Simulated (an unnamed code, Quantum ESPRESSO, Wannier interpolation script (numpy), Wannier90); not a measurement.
# Pt: cost and accuracy of the Hall conductivities

Aim: repeat the whole chain for Pt with tighter settings, and see what each step buys.

Program: the unnamed code. Level of theory: PBE, plane waves, spinors with spin–orbit coupling; Wannier interpolation. Results are calculated unless marked as measured.

## Step 1: Set-up

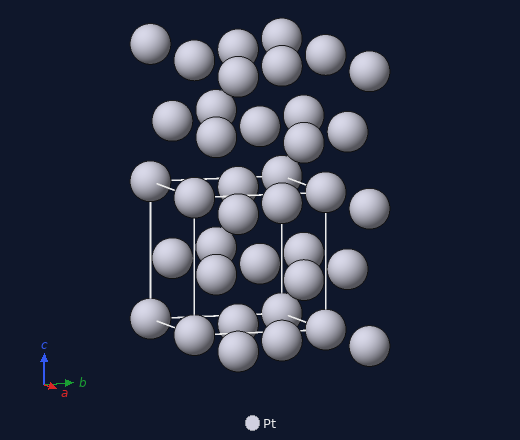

The starting structure, seen slightly off an axis (platinum light grey). 2×1×2 cells are drawn. This picture shows the conventional cell, with its axes. Some periodic images of atoms are drawn too.

Structure file:

```cif
data_structure
_symmetry_space_group_name_H-M 'Fm-3m'
_symmetry_Int_Tables_number 225
_cell_length_a 3.9218
_cell_length_b 3.9218
_cell_length_c 3.9218
_cell_angle_alpha 90.000
_cell_angle_beta 90.000
_cell_angle_gamma 90.000
_cell_volume 60.32
loop_
_atom_site_label
_atom_site_type_symbol
_atom_site_symmetry_multiplicity
_atom_site_Wyckoff_symbol
_atom_site_fract_x
_atom_site_fract_y
_atom_site_fract_z
_atom_site_occupancy
Pt1 Pt 4 a 0.00000 0.00000 0.00000 1
```

The cell is taken from the Crystallography Open Database. 

## Step 2: Self-consistent run, the unnamed code

Without spin–orbit coupling the spin Hall conductivity of a non-magnetic crystal vanishes, so the run uses two-component states. It also sets the energy scale for the windows of the Wannier step. A path through the zone is solved too, as a test for the model.

Contents of input.yaml:

```yaml
crystal:
  lattice:
    - [0.0, 1.9609, 1.9609]
    - [1.9609, 0.0, 1.9609]
    - [1.9609, 1.9609, 0.0]
  atoms:
    - { symbol: Pt, position: [0.0, 0.0, 0.0] }
kpoints:
  mp_grid: { grid: [7, 7, 7] }
  band_path:
    path:
      - [0.0, 0.0, 0.0]
      - [0.5, 0.0, 0.5]
      - [0.625, 0.25, 0.625]
      - [0.375, 0.375, 0.75]
      - [0.0, 0.0, 0.0]
      - [0.5, 0.5, 0.5]
    npoints: 15
scf:
  occupations: { method: fermi_dirac, width: 0.05 }
  n_extra_bands: 10
  max_iter: 120
hamiltonian:
  xc: pbe
  pseudopotentials: { kind: nc_fr }
magnetization:
  noncollinear: true
  spin_orbit: true
basis:
  ecutwfc: 800.0
output:
  write_bands: true
  eigenvalues: true
checkpoint:
  write: ck
```

Command:

```
dft run input.yaml --threads 4 --pin off --max-ram 8192MiB --backend cpu --events-out ev --progress --plain --runs-dir out
```

Numbers of over 12 decimals in the logs are rounded to 6 here.

The log of the run:

```text
Warning: basis.ecutwfc = 800 eV is below the records' recommended 1142.878222 eV, and the density's cutoff is lower with it unless basis.ecutrho_ratio is high enough to keep the records' density cutoff: compare with a run at a higher cutoff
scf.n_extra_bands = 10 over 18 filled bands (N_el = 18.0): the run solves 28 bands
Engine: dft, aarch64-unknown-linux-gnu
Pseudopotentials: kind: nc_fr
[...]
k-point 0: bands = [... 14 lower, 20.3467, 20.3467, 22.1794, 22.1794, 22.1794, 22.1794, 38.1963, 38.1963, ... 6 higher]
  k-point 1: bands = [... 14 lower, 20.5401, 20.5401, 21.9300, 21.9300, 22.2047, 22.2047, 39.3045, 39.3045, ... 6 higher]
  k-point 2: bands = [... 14 lower, 20.6588, 20.6588, 22.2432, 22.2432, 22.8386, 22.8386, 35.5734, 35.5734, ... 6 higher]
  k-point 19: bands = [... 14 lower, 21.8424, 21.8424, 23.8129, 23.8129, 29.4338, 29.4338, 31.3971, 31.3971, ... 6 higher]
[key lines of the parts left out:]
SCF converged after 6 iterations
Magnetization: |M| = 0.0000 μB,  M = (+0.0000, +0.0000, +0.0000) μB
Free energy (F): -3559.386092 eV
Fermi energy:    23.745294 eV
```

The job ended after 3.2 s (4 threads of Arm Neoverse V1, shared host; peak memory 0.33 GiB; 12 s of CPU time).

Numbers from this step:

| Item | Value |
| --- | --- |
| Fermi energy | 23.75 eV |

The run, held to time reversal, converged; its Fermi energy lies at 23.75 eV on this program's zero.

The cutoff lies under the one recommended for these potentials, to save time; total energies need not be converged at it.

## Step 3: Wannier functions

The dense sums are done on a tight-binding model made from this coarse mesh. The frozen window covers the Fermi energy, where the model has to be best; the outer window reaches high to give the trial orbitals states to project on.

Trial orbitals: Pt 6s, Pt 6p and Pt 5d (18 spinor functions). The windows are counted from the Fermi energy of the run before: outer to 40.8 eV above it, frozen to 2.0 eV.

input.yaml, the sections that differ from step 2:

```yaml
kpoints:
  mp_grid: { grid: [7, 7, 7] }
checkpoint:
  read: ck
  post_process_only: true
output:
  wannier:
    kmesh: [5, 5, 5]
    projections:
      - { species: Pt, l: s, shell: 6 }
      - { species: Pt, l: p, shell: 6 }
      - { species: Pt, l: d, shell: 5 }
    seedname: w
    disentanglement: { window: [13.24, 64.51], frozen_window: [13.24, 25.75] }
# crystal, scf, hamiltonian, magnetization, basis: as in step 2
```

The log of the run:

```text
[...]
Pt: the file doesn't list 6p, so it is added from the neutral free atom
[...]
Crystal: 1 atoms, lattice volume = 15.080 Å³
Basis set: ecut = 800 eV, 749 PW (Γ)
Bands: 28, of which v1, the nominal top of the filled ones, is band 18 counted from 1 (17 counted from 0)
Symmetry: 48 space group operations + 48 with time reversal
[...]
k-points: 20 of 343
[...]
--- Band table (eV; the first three rows and the last of 20) ---
  k-point 0: bands = [... 14 lower, 20.3467, 20.3467, 22.1794, 22.1794, 22.1794, 22.1794, 38.1963, 38.1963, ... 6 higher]
  k-point 1: bands = [... 14 lower, 20.5401, 20.5401, 21.9300, 21.9300, 22.2047, 22.2047, 39.3045, 39.3045, ... 6 higher]
  k-point 2: bands = [... 14 lower, 20.6588, 20.6588, 22.2432, 22.2432, 22.8386, 22.8386, 35.5734, 35.5734, ... 6 higher]
  k-point 19: bands = [... 14 lower, 21.8424, 21.8424, 23.8129, 23.8129, 29.4338, 29.4338, 31.3971, 31.3971, ... 6 higher]
[key lines of the parts left out:]
Magnetization: |M| = 0.0000 μB,  M = (+0.0000, +0.0000, +0.0000) μB
Free energy (F): -3559.386092 eV
Fermi energy:    23.745294 eV
```

The job ended after 7.9 s (4 threads; peak memory 0.48 GiB).

The run wrote the overlaps, projections and energies for the next step.

## Step 4: Berry-phase sums

Now the model is summed over the zone. Several meshes show the convergence; the finer ones use the symmetry of the state to skip equivalent points.

A script picks the subspace from the projections, lowers the spread by a short descent, and takes spin and orbital operators from the orthonormalised projections. Pairs of states closer than 0.02 eV are damped in the spin and orbital sums (the key broadening serves the optics alone). Meshes are rounded to multiples of the Wannier mesh, and the results are averaged over the point group, which imposes its zeros and equalities. The tops of the windows are set anew from the energies on the Wannier mesh. 

Contents of berry.in:

```
seed = w
model = projections
fermi_energy = 23.74529
temperature = 300
threads = 4
electrons = 10
meshes = 45 45 45  90 90 90  140 140 140
reduce_mesh = true
outer_window = 13.24 63.69
frozen_window = 13.24 25.75
subspace_iterations = 15
spread_steps = 150
start = atomic
broadening = 0.1
bands_file = bands.tsv
path = 0 0 0  0.5 0 0.5  0.625 0.25 0.625  0.375 0.375 0.75  0 0 0  0.5 0.5 0.5
check_window = 1.5
```

Command:

```
python berry.py berry.in
```

The log of the run:

```text
Wannier interpolation of Berry-phase quantities

 bands 44, functions 18, k-points 125 (5 5 5), neighbours 8
 states in the outer window: 32 to 34; frozen: 10 to 12
 subspace: Omega_I = 14.0259 A^2 after 15 iterations; least singular value of the projections 5.44e-02; spread descent 14 steps; share on the trial orbitals 0.9876
 total spread 22.8289 A^2
   n      centre (A)                     spread (A^2)
   1    0.0000    0.0000    0.0000     1.5774
   2    0.0000    0.0000    0.0000     1.5774
   3    0.0000    0.0000    0.0000     1.9588
   4    0.0000    0.0000    0.0000     1.9588
   5    0.0000    0.0000    0.0000     1.9590
   6    0.0000    0.0000    0.0000     1.9590
[...]
sums are averaged over 96 operations of the point group (48 with time reversal)
 Fermi level of the model for 10 electrons at 300 K: 23.6818 eV (-63 meV from the typed one)

 bands on the path within 1.5 eV of the Fermi level: miss against the run's own, r.m.s. 34.6 meV, largest 400 meV (480 levels)
 model ready after 5 s

 anomalous Hall conductivity at the Fermi level (S/cm)
   mesh            T = 0: yz          zx          xy    |  T: yz          zx          xy       seconds   points summed
   45   45   45          0.0         0.0         0.0  |         0.0         0.0         0.0      13.6     91125
   90   90   90          0.0         0.0         0.0  |         0.0         0.0         0.0       4.0     24375
  140  140  140          0.0         0.0         0.0  |         0.0         0.0         0.0      11.6     78000
 mesh 45 45 45: spin Hall z:xy x:yz y:zx    2223.3    2223.3    2223.3; orbital     697.0     697.0     697.0; Nernst   0.000   0.000   0.000
 mesh 90 90 90: spin Hall z:xy x:yz y:zx    2223.9    2223.9    2223.9; orbital     699.3     699.3     699.3; Nernst   0.000   0.000   0.000
 mesh 140 140 140: spin Hall z:xy x:yz y:zx    2224.5    2224.5    2224.5; orbital     699.6     699.6     699.6; Nernst   0.000   0.000   0.000
 largest part removed by the averaging on the shifted mesh 45 45 45 (noise of model and mesh): ahc 0, shc 2, ohc 6

 at the Fermi level, T = 300 K: states below 9.999, density of states 1.789 /eV a cell
[...]
plasma energies xx yy zz (eV):    7.559    7.559    7.559
[...]
spin Hall conductivity ((hbar/e) S/cm); rows current, columns field
   x         0.0        0.0        0.0
             0.0        0.0     2224.5
             0.0    -2224.5        0.0
   y         0.0        0.0    -2224.5
             0.0        0.0        0.0
          2224.5        0.0        0.0
   z         0.0     2224.5        0.0
         -2224.5        0.0        0.0
             0.0        0.0        0.0
 orbital (atom-centred) Hall conductivity ((hbar/e) S/cm); rows current, columns field
   x         0.0        0.0        0.0
             0.0        0.0      699.6
             0.0     -699.6        0.0
   y         0.0        0.0     -699.6
             0.0        0.0        0.0
           699.6        0.0        0.0
   z         0.0      699.6        0.0
          -699.6        0.0        0.0
             0.0        0.0        0.0
[...]
done after 34 s
```

It took 34 s on 4 threads; peak memory 0.2 GiB.

The model misses the run's bands near the Fermi energy by more than 50 meV r.m.s. or 400 meV, so its sums are not taken as properties.

Read from the output:

```yaml
least_singular_value_of_the_projections: 0.05443
miss_along_the_path_near_the_fermi_energy_r_m_s: 0.03463 eV
miss_along_the_path_near_the_fermi_energy_largest: 0.4003 eV
```

## Step 5: SCF on spinors, the unnamed code

The chain is run anew with the cutoff, the self-consistent mesh, the Wannier mesh and the top of the frozen window raised together, so their effects aren't told apart.

input.yaml, the sections that differ from step 3:

```yaml
kpoints:
  mp_grid: { grid: [9, 9, 9] }
  band_path:
    path:
      - [0.0, 0.0, 0.0]
      - [0.5, 0.0, 0.5]
      - [0.625, 0.25, 0.625]
      - [0.375, 0.375, 0.75]
      - [0.0, 0.0, 0.0]
      - [0.5, 0.5, 0.5]
    npoints: 15
basis:
  ecutwfc: 910.0
output:
  write_bands: true
  eigenvalues: true
checkpoint:
  write: ck
# crystal, scf, hamiltonian, magnetization: as in step 3
```

Command:

```
dft run input.yaml --threads 4 --pin off --max-ram 8192MiB --backend cpu --events-out ev --progress --plain --runs-dir out
```

The log of the run:

```text
[...]
Crystal: 1 atoms, lattice volume = 15.080 Å³
Basis set: ecut = 910 eV, 941 PW (Γ)
Bands: 28, of which v1, the nominal top of the filled ones, is band 18 counted from 1 (17 counted from 0)
Symmetry: 48 space group operations + 48 with time reversal
[...]
k-points: 35 of 729
[...]
k-point 0: bands = [... 14 lower, 20.3332, 20.3332, 22.1611, 22.1611, 22.1611, 22.1611, 38.1996, 38.1996, ... 6 higher]
  k-point 1: bands = [... 14 lower, 20.4381, 20.4381, 21.9918, 21.9918, 22.1592, 22.1592, 38.9231, 38.9231, ... 6 higher]
  k-point 2: bands = [... 14 lower, 20.7223, 20.7223, 21.8819, 21.8819, 22.4276, 22.4276, 37.6945, 37.6945, ... 6 higher]
  k-point 34: bands = [... 14 lower, 21.8507, 21.8507, 23.9254, 23.9254, 29.2533, 29.2533, 31.9306, 31.9306, ... 6 higher]
[key lines of the parts left out:]
SCF converged after 6 iterations
Magnetization: |M| = 0.0000 μB,  M = (+0.0000, +0.0000, +0.0000) μB
Free energy (F): -3559.631381 eV
Fermi energy:    23.647409 eV
```

It took 5.4 s on 4 threads; peak memory 0.39 GiB.

Read from the output:

- Fermi energy: 23.65 eV

The run, held to time reversal, converged; its Fermi energy lies at 23.65 eV on this program's zero.

Against the run before, the free energy moves by -245 meV an atom.

## Step 6: The Wannier set

The Wannier step is made anew for this run.

Trial orbitals: Pt 6s, Pt 6p and Pt 5d (18 spinor functions). The windows are counted from the Fermi energy of the run before: outer to 40.8 eV above it, frozen to 3.0 eV.

input.yaml, the sections that differ from step 5:

```yaml
kpoints:
  mp_grid: { grid: [9, 9, 9] }
checkpoint:
  read: ck
  post_process_only: true
output:
  wannier:
    kmesh: [6, 6, 6]
    projections:
      - { species: Pt, l: s, shell: 6 }
      - { species: Pt, l: p, shell: 6 }
      - { species: Pt, l: d, shell: 5 }
    seedname: w
    disentanglement:
      window: [13.22, 64.41]
      frozen_window: [13.22, 26.65]
      conv_tol: 1.0e-07
      mix: 0.5
    minimise: true
    conv_tol: 1.0e-05
    max_iter: 1500
    write_tb: true
# crystal, scf, hamiltonian, magnetization, basis: as in step 5
```

The log of the run:

```text
[...]
Pt: the file doesn't list 6p, so it is added from the neutral free atom
[...]
Crystal: 1 atoms, lattice volume = 15.080 Å³
Basis set: ecut = 910 eV, 941 PW (Γ)
Bands: 28, of which v1, the nominal top of the filled ones, is band 18 counted from 1 (17 counted from 0)
Symmetry: 48 space group operations + 48 with time reversal
[...]
k-points: 35 of 729
[...]
WARN: <dir> 2952 periodic images of 2874 elements of H(R) lie 4.88e-4 to 1.95e-3 Å beyond their element's nearest image, near the 9.77e-4 Å window within which an element is shared among its images; whether they share it moves the interpolated H(k) by 7.0e-2 eV (Frobenius norm, root mean square over the Brillouin zone); at the model's own mesh points H(k) does not change
[key lines of the parts left out:]
Magnetization: |M| = 0.0000 μB,  M = (+0.0000, +0.0000, +0.0000) μB
Free energy (F): -3559.631381 eV
Fermi energy:    23.647409 eV
```

The job ended after 19 s (4 threads; peak memory 0.76 GiB).

Read from the output:

- gauge-invariant spread: 14.51 Å²
- total spread: 18.27 Å²
- line searches of the spread: 43
- subspace iterations: 126
- mean miss of frozen states between mesh points: 0.004963 eV

The run warns that some states missed the solver's threshold; the test on the path below shows whether that reached the model.

## Step 7: Sums over the zone

The script again builds its own model from the overlaps and sums it.

Contents of berry.in:

```
seed = w
model = projections
fermi_energy = 23.64741
temperature = 300
threads = 4
electrons = 10
meshes = 42 42 42  90 90 90  138 138 138
reduce_mesh = true
outer_window = 13.22 62.76
frozen_window = 13.22 26.65
subspace_iterations = 15
spread_steps = 150
start = atomic
l_leaves_out = 2  # p shells of the metals
broadening = 0.2
bands_file = bands.tsv
path = 0 0 0  0.5 0 0.5  0.625 0.25 0.625  0.375 0.375 0.75  0 0 0  0.5 0.5 0.5
check_window = 1.5
```

Command:

```
python berry.py berry.in
```

The log of the run:

```text
Wannier interpolation of Berry-phase quantities

 bands 44, functions 18, k-points 216 (6 6 6), neighbours 8
 states in the outer window: 30 to 34; frozen: 10 to 12
 subspace: Omega_I = 14.7763 A^2 after 15 iterations; least singular value of the projections 5.47e-02; spread descent 16 steps; share on the trial orbitals 0.9894
 total spread 23.8602 A^2
   n      centre (A)                     spread (A^2)
   1    0.0000    0.0000    0.0000     1.6061
   2    0.0000    0.0000    0.0000     1.6061
   3    0.0000    0.0000    0.0000     2.1071
   4    0.0000    0.0000    0.0000     2.1071
   5    0.0000    0.0000    0.0000     2.1072
   6    0.0000    0.0000    0.0000     2.1072
[...]
sums are averaged over 96 operations of the point group (48 with time reversal)
 Fermi level of the model for 10 electrons at 300 K: 23.6719 eV (+24 meV from the typed one)

 bands on the path within 1.5 eV of the Fermi level: miss against the run's own, r.m.s. 12.8 meV, largest 86 meV (480 levels)
 model ready after 9 s

 anomalous Hall conductivity at the Fermi level (S/cm)
   mesh            T = 0: yz          zx          xy    |  T: yz          zx          xy       seconds   points summed
   42   42   42          0.0         0.0         0.0  |         0.0         0.0         0.0      14.6     74088
   90   90   90          0.0         0.0         0.0  |         0.0         0.0         0.0       5.5     25920
  138  138  138          0.0         0.0         0.0  |         0.0         0.0         0.0      15.3     78624
 mesh 42 42 42: spin Hall z:xy x:yz y:zx    2195.3    2195.3    2195.3; orbital    1511.3    1511.3    1511.3; Nernst   0.000   0.000   0.000
 mesh 90 90 90: spin Hall z:xy x:yz y:zx    2195.3    2195.3    2195.3; orbital    1511.7    1511.7    1511.7; Nernst   0.000   0.000   0.000
 mesh 138 138 138: spin Hall z:xy x:yz y:zx    2195.8    2195.8    2195.8; orbital    1512.2    1512.2    1512.2; Nernst   0.000   0.000   0.000
 largest part removed by the averaging on the shifted mesh 42 42 42 (noise of model and mesh): ahc 0, shc 1, ohc 1

 at the Fermi level, T = 300 K: states below 10.000, density of states 1.742 /eV a cell
[...]
plasma energies xx yy zz (eV):    7.510    7.510    7.510
[...]
spin Hall conductivity ((hbar/e) S/cm); rows current, columns field
   x         0.0        0.0        0.0
             0.0        0.0     2195.8
             0.0    -2195.8        0.0
   y         0.0        0.0    -2195.8
             0.0        0.0        0.0
          2195.8        0.0        0.0
   z         0.0     2195.8        0.0
         -2195.8        0.0        0.0
             0.0        0.0        0.0
 orbital (atom-centred) Hall conductivity ((hbar/e) S/cm); rows current, columns field
   x         0.0        0.0        0.0
             0.0        0.0     1512.2
             0.0    -1512.2        0.0
   y         0.0        0.0    -1512.2
             0.0        0.0        0.0
          1512.2        0.0        0.0
   z         0.0     1512.2        0.0
         -1512.2        0.0        0.0
             0.0        0.0        0.0
[...]
done after 44 s
```

It took 45 s on 4 threads; peak memory 0.31 GiB; 2.5 min of CPU time.

Counting electrons on the dense mesh moves the Fermi energy by +24 meV from the typed one; the mesh and smearing of the self-consistent run and the miss of the model all enter. All sums of the script use the moved value.

The model follows the run's bands within 1.5 eV of the Fermi energy to 13 meV r.m.s. and 86 meV at worst, inside the 50 and 400 meV that were set as limits.

On the meshes from coarse to fine the spin Hall component z:xy at 300 K reads 2195, 2195 and 2196 (hbar/e) S/cm. The last step changes it by under 1 %, so at the Fermi energy the sum has settled for this model.

## Step 8: SCF on spinors, the unnamed code

The chain is run anew with the cutoff, the self-consistent mesh, the Wannier mesh and the top of the frozen window raised together, so their effects aren't told apart.

input.yaml, the sections that differ from step 6:

```yaml
kpoints:
  mp_grid: { grid: [12, 12, 12] }
  band_path:
    path:
      - [0.0, 0.0, 0.0]
      - [0.5, 0.0, 0.5]
      - [0.625, 0.25, 0.625]
      - [0.375, 0.375, 0.75]
      - [0.0, 0.0, 0.0]
      - [0.5, 0.5, 0.5]
    npoints: 15
basis:
  ecutwfc: 1140.0
output:
  write_bands: true
  eigenvalues: true
checkpoint:
  write: ck
# crystal, scf, hamiltonian, magnetization: as in step 6
```

Command:

```
dft run input.yaml --threads 4 --pin off --max-ram 8192MiB --backend cpu --events-out ev --progress --plain --runs-dir out
```

The log of the run:

```text
[...]
Crystal: 1 atoms, lattice volume = 15.080 Å³
Basis set: ecut = 1140 eV, 1363 PW (Γ)
Bands: 28, of which v1, the nominal top of the filled ones, is band 18 counted from 1 (17 counted from 0)
Symmetry: 48 space group operations + 48 with time reversal
[...]
k-points: 72 of 1728
[...]
k-point 0: bands = [... 14 lower, 20.3332, 20.3332, 22.1618, 22.1618, 22.1618, 22.1618, 38.1979, 38.1979, ... 6 higher]
  k-point 1: bands = [... 14 lower, 20.3838, 20.3838, 22.0599, 22.0599, 22.1536, 22.1536, 38.6232, 38.6232, ... 6 higher]
  k-point 2: bands = [... 14 lower, 20.6021, 20.6021, 21.8651, 21.8651, 22.2305, 22.2305, 39.3743, 39.3743, ... 6 higher]
  k-point 71: bands = [... 14 lower, 21.7057, 21.7057, 24.1587, 24.1587, 30.7230, 30.7230, 31.1036, 31.1036, ... 6 higher]
[key lines of the parts left out:]
SCF converged after 6 iterations
Magnetization: |M| = 0.0000 μB,  M = (+0.0000, +0.0000, +0.0000) μB
Free energy (F): -3559.672779 eV
Fermi energy:    23.670411 eV
```

The job ended after 9.8 s (4 threads; peak memory 0.49 GiB).

Numbers from this step:

* Fermi energy: 23.67 eV

The run, held to time reversal, converged; its Fermi energy lies at 23.67 eV on this program's zero.

Against the run before, the free energy moves by -41 meV an atom.

(Continued in part 2 of 2.)

[Logs and program files are shortened in this print: banners, set-up blocks, solver, clock and traceback lines can be left out without a mark of their own.]

[Logs are printed without paths, hosts, clocks, repeated set-up lines and the standing remarks that a program may print on its own settings, such as how far it seeks lower states.]

[Hosts, paths, dates, database ids (printed as entryN), source tags and the programs' standing remarks are cut or masked in the printed files.]

[Where a cell is said to come from a database of computed structures, the database is the Materials Project.]

[Lattice constants of own cells that a recipe calls measured were typed without a cited source.]

[This study's Quantum ESPRESSO runs used version 7.5.]
